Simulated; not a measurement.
# NaAsH (quartet): PBE, revPBE, r2SCAN, PBE0, B3LYP over vertical spin and charge gaps and displaced geometries, cc-pVDZ

How well do these functionals follow the top wave-function level for NaAsH (quartet) over vertical spin and charge gaps and displaced geometries?

The runs use an electronic-structure code, Gaussian basis; cc-pVDZ, all electrons in the functionals.

The runs, in order: PBE, revPBE, r2SCAN, PBE0, B3LYP, at charge 0, quartet; charge 0, doublet; charge 0, sextet; charge 1, triplet; charge 1, quintet; displaced geometry v1; displaced geometry v2 (not every functional at every point).

43 further runs of the same task are left out: 15 for a known fault of the program, 14 that didn't finish, 14 set aside as unsound or not needed.

## Step 1: The geometry

The geometry is a PBE0/def2-TZVP stationary point (not a proven minimum). No spin-orbit coupling is included. The filled d shell of As may be among the frozen orbitals whatever the setting's name suggests; the logs give the count.

3 atoms, charge 0, spin multiplicity 4.

Atoms are counted from 1 here; the program's logs count them from 0.

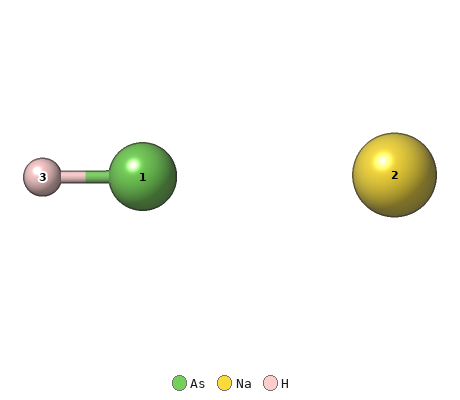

The geometry (arsenic green, sodium yellow, hydrogen pink); atoms are numbered from 1 in the order of the file.

As a file:

```xyz
3
AsHNa
As    0.0000    0.0000    0.7770
Na    0.0000    0.0000   -3.0915
H     0.0000    0.0000    2.3144
```

No dispersion term is added. B3LYP takes the VWN-RPA correlation.

The geometry shown and the zero of energy belong to the point charge 0, quartet. The yardstick, UCCSDT(Q), and other wave-function levels (R restricted, U unrestricted, valence and pair active spaces) come from earlier runs.

## Step 2: PBE, charge 0, quartet

in.yaml reads:

```yaml
crystal:
  periodic: [false, false, false]
  atoms:
    - {symbol: As, position_ang: [0.000000, 0.000000, 0.777033]}
    - {symbol: Na, position_ang: [0.000000, 0.000000, -3.091467]}
    - {symbol: H, position_ang: [0.000000, 0.000000, 2.314433]}
basis:
  gaussian: {orbitals: cc-pVDZ}
magnetization: {spin_polarized: true, initial_magnetization: 3}
hamiltonian: {xc: {name: PBE}}
output: {orbitals: {seedname: orbitals}}
```

The run is started by

```console
$ dft run in.yaml --threads 1 --pin off --events-out ev --progress --plain --max-ram 2393MiB
```

The log of the run (excerpt; [...] marks lines left out):

```text
Functional definition: PBE
  name "PBE"
  cite "Perdew, Burke & Ernzerhof, Phys. Rev. Lett. 77, 3865 (1996) doi:10.1103/PhysRevLett.77.3865"
  parent pbe
[...]
540 factors; integrals over basis functions are off by at most 1.3e-3 eV
[...]
mean field -65258.64314069 eV, -2398.2109015232 hartree, gradient 4.4e-5 eV, S^2 3.753504; 0 other end points of the search recorded, 0 dependent functions left out
reference -65258.64318995 eV, -2398.2109033335 hartree; 24, 21 occupied and 26, 29 virtual orbitals, 540 factors
Total energy: -65258.64318995 eV, -2398.2109033335 hartree
```

Wall time 2.2 s (1 thread of Arm Neoverse V1, shared host).

From the report: ⟨S²⟩ of the determinant 3.754 (pure quartet: 3.75).

## Step 3: PBE, charge 0, doublet

in.yaml, as its differences from that of step 2:

```diff
@@ -8,3 +8,3 @@
   gaussian: {orbitals: cc-pVDZ}
-magnetization: {spin_polarized: true, initial_magnetization: 3}
+magnetization: {spin_polarized: true, initial_magnetization: 1}
 hamiltonian: {xc: {name: PBE}}
```

Launched as before.

The log of the run (excerpt; [...] marks lines left out):

```text
Functional definition: PBE
  name "PBE"
  cite "Perdew, Burke & Ernzerhof, Phys. Rev. Lett. 77, 3865 (1996) doi:10.1103/PhysRevLett.77.3865"
  parent pbe
[...]
540 factors; integrals over basis functions are off by at most 1.3e-3 eV
[...]
mean field -65258.76386786 eV, -2398.2153381650 hartree, gradient 1.0e-5 eV, S^2 1.472712; 19 other end points of the search recorded, 0 dependent functions left out
reference -65258.76391476 eV, -2398.2153398883 hartree; 23, 22 occupied and 27, 28 virtual orbitals, 540 factors
Total energy: -65258.76391476 eV, -2398.2153398883 hartree
```

Wall time 22 s (1 thread of Arm Neoverse V1, shared host).

From the report: ⟨S²⟩ of the determinant 1.473 (pure doublet: 0.75). The determinant is far from a pure spin state, so its energy mixes those of several spin states (harmless only where they are near-degenerate, as at dissociation).

From charge 0, quartet: -2.8 kcal/mol.

## Step 4: PBE, charge 0, sextet

in.yaml, as its differences from that of step 3:

```diff
@@ -8,3 +8,3 @@
   gaussian: {orbitals: cc-pVDZ}
-magnetization: {spin_polarized: true, initial_magnetization: 1}
+magnetization: {spin_polarized: true, initial_magnetization: 5}
 hamiltonian: {xc: {name: PBE}}
```

The command is unchanged.

The log of the run (excerpt; [...] marks lines left out):

```text
Functional definition: PBE
  name "PBE"
  cite "Perdew, Burke & Ernzerhof, Phys. Rev. Lett. 77, 3865 (1996) doi:10.1103/PhysRevLett.77.3865"
  parent pbe
[...]
540 factors; integrals over basis functions are off by at most 1.3e-3 eV
[...]
mean field -65252.22681079 eV, -2397.9751057486 hartree, gradient 3.6e-5 eV, S^2 8.751259; 3 other end points of the search recorded, 0 dependent functions left out
reference -65252.22685946 eV, -2397.9751075374 hartree; 25, 20 occupied and 25, 30 virtual orbitals, 540 factors
Total energy: -65252.22685946 eV, -2397.9751075374 hartree
```

It took 3.9 s on 1 thread of Arm Neoverse V1, shared host.

From the report: ⟨S²⟩ of the determinant 8.751 (pure sextet: 8.75).

From charge 0, quartet: +148.0 kcal/mol.

## Step 5: PBE, charge 1, triplet

in.yaml, as its differences from that of step 4:

```diff
@@ -8,3 +8,4 @@
   gaussian: {orbitals: cc-pVDZ}
-magnetization: {spin_polarized: true, initial_magnetization: 5}
+total_charge: 1
+magnetization: {spin_polarized: true, initial_magnetization: 2}
 hamiltonian: {xc: {name: PBE}}
```

Same command.

The log of the run (excerpt; [...] marks lines left out):

```text
Functional definition: PBE
  name "PBE"
  cite "Perdew, Burke & Ernzerhof, Phys. Rev. Lett. 77, 3865 (1996) doi:10.1103/PhysRevLett.77.3865"
  parent pbe
[...]
540 factors; integrals over basis functions are off by at most 1.3e-3 eV
[...]
mean field -65253.48474408 eV, -2398.0213339443 hartree, gradient 5.6e-5 eV, S^2 2.004614; 0 other end points of the search recorded, 0 dependent functions left out
reference -65253.48483109 eV, -2398.0213371421 hartree; 23, 21 occupied and 27, 29 virtual orbitals, 540 factors
Total energy: -65253.48483109 eV, -2398.0213371421 hartree
```

It took 2 s on 1 thread of Arm Neoverse V1, shared host.

From the report: ⟨S²⟩ of the determinant 2.005 (pure triplet: 2.00).

From charge 0, quartet: +119.0 kcal/mol.

## Step 6: PBE, charge 1, quintet

in.yaml, as its differences from that of step 5:

```diff
@@ -9,3 +9,3 @@
 total_charge: 1
-magnetization: {spin_polarized: true, initial_magnetization: 2}
+magnetization: {spin_polarized: true, initial_magnetization: 4}
 hamiltonian: {xc: {name: PBE}}
```

Same command.

The log of the run (excerpt; [...] marks lines left out):

```text
Functional definition: PBE
  name "PBE"
  cite "Perdew, Burke & Ernzerhof, Phys. Rev. Lett. 77, 3865 (1996) doi:10.1103/PhysRevLett.77.3865"
  parent pbe
[...]
540 factors; integrals over basis functions are off by at most 1.3e-3 eV
[...]
mean field -65248.21685771 eV, -2397.8277426910 hartree, gradient 3.2e-5 eV, S^2 6.001586; 0 other end points of the search recorded, 0 dependent functions left out
reference -65248.21691617 eV, -2397.8277448393 hartree; 24, 20 occupied and 26, 30 virtual orbitals, 540 factors
Total energy: -65248.21691617 eV, -2397.8277448393 hartree
```

Run time: 2.2 s. Hardware: 1 thread of Arm Neoverse V1, shared host.

From the report: ⟨S²⟩ of the determinant 6.002 (pure quintet: 6.00).

From charge 0, quartet: +240.4 kcal/mol.

## Step 7: PBE, displaced geometry v1

in.yaml reads:

```yaml
crystal:
  periodic: [false, false, false]
  atoms:
    - {symbol: As, position_ang: [-0.015433, -0.009008, 0.798673]}
    - {symbol: Na, position_ang: [-0.016266, -0.025151, -3.080980]}
    - {symbol: H, position_ang: [0.031698, 0.034159, 2.282307]}
basis:
  gaussian: {orbitals: cc-pVDZ}
magnetization: {spin_polarized: true, initial_magnetization: 3}
hamiltonian: {xc: {name: PBE}}
output: {orbitals: {seedname: orbitals}}
```

Launched as before.

The log of the run (excerpt; [...] marks lines left out):

```text
Functional definition: PBE
  name "PBE"
  cite "Perdew, Burke & Ernzerhof, Phys. Rev. Lett. 77, 3865 (1996) doi:10.1103/PhysRevLett.77.3865"
  parent pbe
[...]
542 factors; integrals over basis functions are off by at most 6.2e-4 eV
[...]
mean field -65258.59627453 eV, -2398.2091792236 hartree, gradient 3.4e-5 eV, S^2 3.753398; 0 other end points of the search recorded, 0 dependent functions left out
reference -65258.59632348 eV, -2398.2091810227 hartree; 24, 21 occupied and 26, 29 virtual orbitals, 542 factors
Total energy: -65258.59632348 eV, -2398.2091810227 hartree
```

It took 2.1 s on 1 thread of Arm Neoverse V1, shared host.

From the report: ⟨S²⟩ of the determinant 3.753 (pure quartet: 3.75).

From charge 0, quartet: +1.1 kcal/mol.

## Step 8: PBE, displaced geometry v2

in.yaml reads:

```yaml
crystal:
  periodic: [false, false, false]
  atoms:
    - {symbol: As, position_ang: [0.084376, 0.005225, 0.772031]}
    - {symbol: Na, position_ang: [-0.080498, 0.013599, -3.084875]}
    - {symbol: H, position_ang: [-0.003878, -0.018825, 2.312844]}
basis:
  gaussian: {orbitals: cc-pVDZ}
magnetization: {spin_polarized: true, initial_magnetization: 3}
hamiltonian: {xc: {name: PBE}}
output: {orbitals: {seedname: orbitals}}
```

Launched as before.

The log of the run (excerpt; [...] marks lines left out):

```text
Functional definition: PBE
  name "PBE"
  cite "Perdew, Burke & Ernzerhof, Phys. Rev. Lett. 77, 3865 (1996) doi:10.1103/PhysRevLett.77.3865"
  parent pbe
[...]
540 factors; integrals over basis functions are off by at most 1.3e-3 eV
[...]
mean field -65258.64442841 eV, -2398.2109488463 hartree, gradient 4.0e-5 eV, S^2 3.753516; 0 other end points of the search recorded, 0 dependent functions left out
reference -65258.64447770 eV, -2398.2109506574 hartree; 24, 21 occupied and 26, 29 virtual orbitals, 540 factors
Total energy: -65258.64447770 eV, -2398.2109506574 hartree
```

Run time: 2.4 s. Hardware: 1 thread of Arm Neoverse V1, shared host.

From the report: ⟨S²⟩ of the determinant 3.754 (pure quartet: 3.75).

From charge 0, quartet: 0.0 kcal/mol.

## Step 9: revPBE, charge 0, quartet

in.yaml reads:

```yaml
crystal:
  periodic: [false, false, false]
  atoms:
    - {symbol: As, position_ang: [0.000000, 0.000000, 0.777033]}
    - {symbol: Na, position_ang: [0.000000, 0.000000, -3.091467]}
    - {symbol: H, position_ang: [0.000000, 0.000000, 2.314433]}
basis:
  gaussian: {orbitals: cc-pVDZ}
magnetization: {spin_polarized: true, initial_magnetization: 3}
hamiltonian: {xc: {name: revPBE}}
```

Same command.

The log of the run (excerpt; [...] marks lines left out):

```text
Functional definition: revPBE
  name "revPBE"
  cite "Zhang & Yang, Phys. Rev. Lett. 80, 890 (1998) doi:10.1103/PhysRevLett.80.890"
  cite "Perdew, Burke & Ernzerhof, Phys. Rev. Lett. 77, 3865 (1996) doi:10.1103/PhysRevLett.77.3865"
[...]
540 factors; integrals over basis functions are off by at most 1.3e-3 eV
[...]
mean field -65265.20410404 eV, -2398.4520124791 hartree, gradient 5.6e-5 eV, S^2 3.754123; 0 other end points of the search recorded, 0 dependent functions left out
reference -65265.20416458 eV, -2398.4520147042 hartree; 24, 21 occupied and 26, 29 virtual orbitals, 540 factors
Total energy: -65265.20416458 eV, -2398.4520147042 hartree
```

It took 2.2 s on 1 thread of Arm Neoverse V1, shared host.

From the report: ⟨S²⟩ of the determinant 3.754 (pure quartet: 3.75).

## Step 10: revPBE, displaced geometry v2

in.yaml reads:

```yaml
crystal:
  periodic: [false, false, false]
  atoms:
    - {symbol: As, position_ang: [0.084376, 0.005225, 0.772031]}
    - {symbol: Na, position_ang: [-0.080498, 0.013599, -3.084875]}
    - {symbol: H, position_ang: [-0.003878, -0.018825, 2.312844]}
basis:
  gaussian: {orbitals: cc-pVDZ}
magnetization: {spin_polarized: true, initial_magnetization: 3}
hamiltonian: {xc: {name: revPBE}}
```

Same command.

The log of the run (excerpt; [...] marks lines left out):

```text
Functional definition: revPBE
  name "revPBE"
  cite "Zhang & Yang, Phys. Rev. Lett. 80, 890 (1998) doi:10.1103/PhysRevLett.80.890"
  cite "Perdew, Burke & Ernzerhof, Phys. Rev. Lett. 77, 3865 (1996) doi:10.1103/PhysRevLett.77.3865"
[...]
540 factors; integrals over basis functions are off by at most 1.3e-3 eV
[...]
mean field -65265.20533674 eV, -2398.4520577802 hartree, gradient 6.1e-5 eV, S^2 3.754136; 0 other end points of the search recorded, 0 dependent functions left out
reference -65265.20539732 eV, -2398.4520600064 hartree; 24, 21 occupied and 26, 29 virtual orbitals, 540 factors
Total energy: -65265.20539732 eV, -2398.4520600064 hartree
```

Run time: 2.2 s. Hardware: 1 thread of Arm Neoverse V1, shared host.

From the report: ⟨S²⟩ of the determinant 3.754 (pure quartet: 3.75).

From charge 0, quartet: 0.0 kcal/mol.

## Step 11: r2SCAN, charge 0, quartet

in.yaml reads:

```yaml
crystal:
  periodic: [false, false, false]
  atoms:
    - {symbol: As, position_ang: [0.000000, 0.000000, 0.777033]}
    - {symbol: Na, position_ang: [0.000000, 0.000000, -3.091467]}
    - {symbol: H, position_ang: [0.000000, 0.000000, 2.314433]}
basis:
  gaussian: {orbitals: cc-pVDZ}
magnetization: {spin_polarized: true, initial_magnetization: 3}
hamiltonian: {xc: {name: r2SCAN}}
output: {forces: true}
```

The command is unchanged.

The log of the run:

```text
Functional definition: r2SCAN
  name "r2SCAN"
  cite "Furness, Kaplan, Ning, Perdew & Sun, J. Phys. Chem. Lett. 11, 8208 (2020) doi:10.1021/acs.jpclett.0c02405"
  cite "Furness, Kaplan, Ning, Perdew & Sun, J. Phys. Chem. Lett. 11, 9248 (2020) doi:10.1021/acs.jpclett.0c03077"
  parent r2scan
  parameter k0 = 0.174
  parameter k1 = 0.065
  parameter a1 = 4.9479
  exchange = r2scan_x(k0 = k0, k1 = k1, a1 = a1)
  correlation = r2scan_c
540 factors; integrals over basis functions are off by at most 1.3e-3 eV
mean field evaluation 1: about -65269.4579 eV, gradient 5.6e0 eV
mean field evaluation 2: about -65269.7823 eV, gradient 3.7e0 eV
mean field evaluation 4: about -65269.9394 eV, gradient 3.3e-1 eV
mean field evaluation 8: about -65269.9369 eV, gradient 1.8e-2 eV
mean field -65269.93691449 eV, -2398.6259400553 hartree, gradient 2.1e-5 eV, S^2 3.757123; 0 other end points of the search recorded, 0 dependent functions left out
the calculation of the forces begins
reference -65269.93694446 eV, -2398.6259411566 hartree; 24, 21 occupied and 26, 29 virtual orbitals, 540 factors
Total energy: -65269.93694446 eV, -2398.6259411566 hartree
Atom 0 at     0.000000     0.000000     0.777033 Å, force    -0.000000     0.000000    -0.101598 eV/Å
Atom 1 at     0.000000     0.000000    -3.091467 Å, force     0.000000     0.000000     0.002939 eV/Å
Atom 2 at     0.000000     0.000000     2.314433 Å, force     0.000000    -0.000000     0.098659 eV/Å
Dipole moment:     0.000000     0.000000     0.136648 e Å
```

It took 7 s on 1 thread of Arm Neoverse V1, shared host.

From the report: ⟨S²⟩ of the determinant 3.757 (pure quartet: 3.75).

## Step 12: r2SCAN, charge 0, doublet

in.yaml, as its differences from that of step 11:

```diff
@@ -8,4 +8,3 @@
   gaussian: {orbitals: cc-pVDZ}
-magnetization: {spin_polarized: true, initial_magnetization: 3}
+magnetization: {spin_polarized: true, initial_magnetization: 1}
 hamiltonian: {xc: {name: r2SCAN}}
-output: {forces: true}
```

Launched as before.

The log of the run (excerpt; [...] marks lines left out):

```text
Functional definition: r2SCAN
  name "r2SCAN"
  cite "Furness, Kaplan, Ning, Perdew & Sun, J. Phys. Chem. Lett. 11, 8208 (2020) doi:10.1021/acs.jpclett.0c02405"
  cite "Furness, Kaplan, Ning, Perdew & Sun, J. Phys. Chem. Lett. 11, 9248 (2020) doi:10.1021/acs.jpclett.0c03077"
  parent r2scan
[...]
540 factors; integrals over basis functions are off by at most 1.3e-3 eV
[...]
mean field -65270.00476174 eV, -2398.6284333959 hartree, gradient 2.7e-5 eV, S^2 1.482768; 17 other end points of the search recorded, 0 dependent functions left out
reference -65270.00481677 eV, -2398.6284354182 hartree; 23, 22 occupied and 27, 28 virtual orbitals, 540 factors
Total energy: -65270.00481677 eV, -2398.6284354182 hartree
```

It took 50 s on 1 thread of Arm Neoverse V1, shared host.

From the report: ⟨S²⟩ of the determinant 1.483 (pure doublet: 0.75). The determinant is far from a pure spin state, so its energy mixes those of several spin states (harmless only where they are near-degenerate, as at dissociation).

From charge 0, quartet: -1.6 kcal/mol.

(Continued in part 2 of 3.)
